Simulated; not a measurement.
# CH8N2Si: single points with varied inputs, part 2 of 2

Gaussian basis; the settings change from run to run. Earlier steps stand in the parts before.

### 9 SPW92/STO-3G

Options: charge +1, multiplicity 2, finite nuclei, the search for lower states set to off.

The input, in.yaml:

```yaml
crystal:
  periodic: [false, false, false]
  atoms:
    - {symbol: C, position_ang: [-1.512422, 1.046041, 0.573332]}
    - {symbol: N, position_ang: [-0.749955, 0.058209, -0.154056]}
    - {symbol: Si, position_ang: [0.827334, -0.468231, 0.244646]}
    - {symbol: N, position_ang: [1.582783, -1.025513, -1.186089]}
    - {symbol: H, position_ang: [-2.099523, 1.673738, -0.104882]}
    - {symbol: H, position_ang: [-0.828750, 1.704864, 1.114062]}
    - {symbol: H, position_ang: [-2.199720, 0.612337, 1.310957]}
    - {symbol: H, position_ang: [-1.309166, -0.542577, -0.739349]}
    - {symbol: H, position_ang: [0.950076, -1.632014, 1.174357]}
    - {symbol: H, position_ang: [1.430286, 0.716111, 0.926303]}
    - {symbol: H, position_ang: [2.249434, -1.777907, -1.149892]}
    - {symbol: H, position_ang: [1.736621, -0.420361, -1.975390]}
basis:
  gaussian: {orbitals: STO-3G, nuclear_model: gaussian}
total_charge: 1
magnetization: {spin_polarized: true, initial_magnetization: 1}
hamiltonian: {xc: {name: SPW92}}
scf: {lower_state_search: off}
output: {forces: true}
```

Started as:

```
> dft run in.yaml --threads 4 --pin off --events-out ev --progress --plain --max-ram 10444MiB
```

Output, cut to the lines that bear on the results:

```text
Functional definition: SPW92
  name "SPW92"
  cite "Dirac, Proc. Camb. Phil. Soc. 26, 376 (1930) doi:10.1017/S0305004100016108"
  cite "Slater, Phys. Rev. 81, 385 (1951) doi:10.1103/PhysRev.81.385"
  cite "Perdew & Wang, Phys. Rev. B 45, 13244 (1992) doi:10.1103/PhysRevB.45.13244"
[...]
412 factors; integrals over basis functions are off by at most 3.8e-5 eV
[...]
mean field -11806.97355412 eV, -433.8982750596 hartree, gradient 1.6e-6 eV, S^2 0.752065; 0 other end points of the search recorded, 0 dependent functions left out
[...]
reference -11806.97358034 eV, -433.8982760233 hartree; 21, 20 occupied and 11, 12 virtual orbitals, 412 factors
Total energy: -11806.97358034 eV, -433.8982760233 hartree
Atom 0 at    -1.512422     1.046041     0.573332 Å, force     0.464974     0.569290     0.417820 eV/Å
[...]
Atom 4 at    -2.099523     1.673738    -0.104882 Å, force    -0.532479     0.152614    -0.620102 eV/Å
Atom 5 at    -0.828750     1.704864     1.114062 Å, force     0.450346     0.297247     0.337433 eV/Å
Atom 6 at    -2.199720     0.612337     1.310957 Å, force    -0.552655    -0.463007     0.356852 eV/Å
Atom 7 at    -1.309166    -0.542577    -0.739349 Å, force    -1.673533    -1.404747    -1.540318 eV/Å
Atom 8 at     0.950076    -1.632014     1.174357 Å, force    -0.427814     0.514898    -0.580083 eV/Å
Atom 9 at     1.430286     0.716111     0.926303 Å, force    -0.351408    -0.520563    -0.633358 eV/Å
Atom 10 at     2.249434    -1.777907    -1.149892 Å, force     1.430264    -1.698127     0.069396 eV/Å
Atom 11 at     1.736621    -0.420361    -1.975390 Å, force     0.461309     1.294378    -1.803362 eV/Å
Dipole moment:     0.014521    -0.118551    -0.251791 e Å
Checks for a lower state left out: stability, starts, cluster_reference, orbital_swaps, neighbouring_geometries, increment
```

Run time: 0.4 s. Hardware: 4 threads of AMD EPYC 7B13, shared host.

Largest force 4.219 eV/Å, ⟨S²⟩ 0.752.

### 10 B2GP-PLYP/def2-TZVP

Set apart from the defaults: a point charge of 2.00 e beside it, the search for lower states set to off.

Edit in.yaml of step 9 so:

```diff
@@ -16,7 +16,4 @@
 basis:
-  gaussian: {orbitals: STO-3G, nuclear_model: gaussian}
-total_charge: 1
-magnetization: {spin_polarized: true, initial_magnetization: 1}
-hamiltonian: {xc: {name: SPW92}}
+  gaussian: {orbitals: def2-TZVP, point_charges: [{charge: 2.00, position_ang: [6.161, -0.242, -0.282]}]}
+hamiltonian: {xc: {name: B2GP-PLYP}}
 scf: {lower_state_search: off}
-output: {forces: true}
```

Same command.

Output, cut to the lines that bear on the results:

```text
Functional definition: B2GP-PLYP
  name "B2GP-PLYP"
  cite "Karton, Tarnopolsky, Lamère, Schatz & Martin, J. Phys. Chem. A 112, 12868 (2008) doi:10.1021/jp801805p"
  cite "Becke, Phys. Rev. A 38, 3098 (1988) doi:10.1103/PhysRevA.38.3098"
  cite "Lee, Yang & Parr, Phys. Rev. B 37, 785 (1988) doi:10.1103/PhysRevB.37.785"
[...]
1208 factors; integrals over basis functions are off by at most 1.2e-3 eV
[...]
mean field -12011.69559504 eV, -441.4216712982 hartree, gradient 3.7e-6 eV, S^2 0.000000; 0 other end points of the search recorded, 0 dependent functions left out
8 core orbitals not correlated: weight in the atoms' cores, before any rotation towards them, 1.000 or more for the frozen orbitals, at most 0.000 for the correlated occupied ones
reference -12011.69572456 eV, -441.4216760576 hartree; 13, 13 occupied and 157, 157 virtual orbitals, 1208 factors
second order -22.18635323 eV of doubles, -0.00000000 eV of singles
Total energy: -12019.68281172 eV, -441.7151960970 hartree
Checks for a lower state left out: stability, starts, cluster_reference, orbital_swaps, neighbouring_geometries, increment
```

Wall time 1.5 s (4 threads of AMD EPYC 7B13, shared host).

### 11 All runs side by side

| level | charge | multiplicity | geometry | functions | energy (eV) | time |
| --- | --- | --- | --- | --- | --- | --- |
| r2SCAN0/cc-pVDZ | 0 | 1 | scaled, point charge | 100 | -12019.612 | 4.7 s |
| RPBE/pcseg-2 | 0 | 1 | relaxed | 236 | -12028.592 | 12 s |
| CAM-B3LYP/6-31G | 0 | 1 | relaxed | 56 | -12021.057 | 0.9 s |
| SVWN5/STO-3G | 0 | 3 | shaken, point charge | 32 | -11802.233 | 0.75 s |
| revPBE/def2-TZVPD | 0 | 1 | relaxed | 226 | -12042.717 | 2 s |
| PBE0-DH/cc-pVTZ | 0 | 1 | shaken | 236 | -12015.141 | 13 s |
| r2SCAN50/x2c-TZVPPall | 0 | 1 | scaled | 247 | -12042.411 | 19 s |
| SPW92/STO-3G | 1 | 2 | relaxed | 32 | -11806.974 | 0.4 s |
| B2GP-PLYP/def2-TZVP | 0 | 1 | relaxed, point charge | 178 | -12019.683 | 1.5 s |

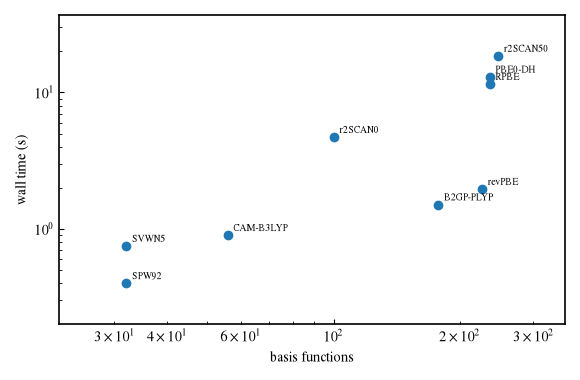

Wall time against the number of basis functions (shared host).

### 12 Results

The summary covers parts 1 to 2.

```
                                         quantity                        value
                                             runs                            9
                                         quickest          SPW92/STO-3G, 0.4 s
                                          slowest  r2SCAN50/x2c-TZVPPall, 19 s
spread of total energies, same state and geometry                      21.7 eV
                  dipole, same state and geometry               0.61 to 1.00 D
```

**Reading.** r2SCAN50/x2c-TZVPPall took 46 times as long as SPW92/STO-3G. The jobs differ in tasks and options as well as level. Total energies at one charge and spin differ by 22 eV between levels, so only differences within one level mean anything. Some of these runs are scalar-relativistic and others not, which shifts the totals of all-electron atoms past neon by eV; core potentials, where a basis has them, take the core out of the total altogether. At the PBE0-D4/def2-TZVP geometry and in the same state, runs without warnings or point charges leave forces up to 1.37 eV/Å (CAM-B3LYP/6-31G), against 1.7 eV/Å where the atoms were moved. At that geometry and state the dipole changes by 64 % between the lowest and highest value.
